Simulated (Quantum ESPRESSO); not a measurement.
## CrSe2: energy over the lowest, antiferro q=(0,1/2,1/2) +- against volume, fitted and tested on a withheld row

System: CrSe2, 1 Cr and 2 Se in the cell, space group P-3m1. From the study “How volume moves the moments of CrSe2”.

Method: PBEsol with U = 3.5 eV on Cr d; plane waves with GBRV 1.5 PBEsol potentials (Quantum ESPRESSO 7.5). Settings shared by all rows: cutoff 544.23 eV, fermi-dirac occupations, smearing width 0.1 eV.

The table, with one value held back:

```csv
volume (factor),"energy over the lowest, antiferro q=(0,1/2,1/2) +- (meV an atom)"
0.94,59.55
0.97,39.19
1,29.54
1.03,28.98
1.06,36.10
1.1,?
```

Q: What energy over the lowest, antiferro q=(0,1/2,1/2) +- should the row at volume = 1.1 factor hold? Fit a suitable law to the other rows.

**Law.** Energy against volume follows the Birch–Murnaghan form, which is a polynomial in the Eulerian strain: second order (which fixes B′ at 4), a parabola in t = (V/1.03)^(−2/3) − 1. In symbols, E = c0 + c1 t + c2 t², with energy over the lowest, antiferro q=(0,1/2,1/2) +- in meV an atom.

**Fit.** Least squares on 5 rows gives c0 = 28.9139, c1 = -179.794 and c2 = 10608.3.

```csv
volume (factor),t,computed,fit,computed − fit
0.94,0.062852,59.55,59.521,0.029
0.97,0.040823,39.19,39.253,-0.063
1,0.019901,29.54,29.537,0.003
1.03,0,28.98,28.914,0.066
1.06,-0.018958,36.10,36.135,-0.035
```

The slope vanishes at t = 0.008474, so the minimum lies at V = 1.03 × (1 + t)^(−3/2) = 1.017. That is the minimum of this magnetic state alone.

Shape and fractional positions are held, so this modulus can lie above that of a cell free to relax.

**Prediction.** At volume = 1.1 factor, t = -0.042887, so the law predicts 56.137 meV an atom. The computed value is 55.53 meV an atom, 0.607 below the prediction. The row lies beyond the fitted rows, so this is an extrapolation. The miss is 13 times the rms residual of the fit, 0.046.

So the prediction fails: the law follows the fitted rows but not this one.

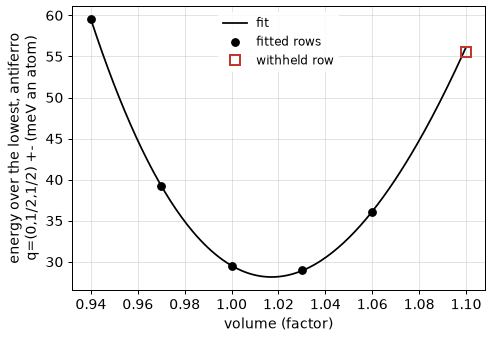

The rows, the fitted law and the withheld row.

Measured cost of this study's runs, whether or not they are used above (Quantum ESPRESSO's pw.x, SCF, CrSe2, cutoff 544.2 eV), all on 2 MPI ranks of AMD EPYC 7R13 (Zen 3), shared host:

| level | atoms | k-mesh | runs | wall time |
| --- | --- | --- | --- | --- |
| PBEsol+U, spin-polarised | 3 | 8×8×4 | 6 | 46 to 62 s each |
| PBEsol+U, spin-polarised | 6 | 8×4×4 | 6 | 4.6 to 8.5 min each |
| PBEsol+U | 3 | 8×8×4 | 6 | 31 to 45 s each |

[Logs and program files are shortened in this print: banners, set-up blocks, solver, clock and traceback lines can be left out without a mark of their own.]

[Logs are printed without paths, hosts, clocks, repeated set-up lines and the standing remarks that a program may print on its own settings, such as how far it seeks lower states.]

[Hosts, paths, dates, database ids (printed as entryN), source tags and the programs' standing remarks are cut or masked in the printed files.]

[Where a cell is said to come from a database of computed structures, the database is the Materials Project.]
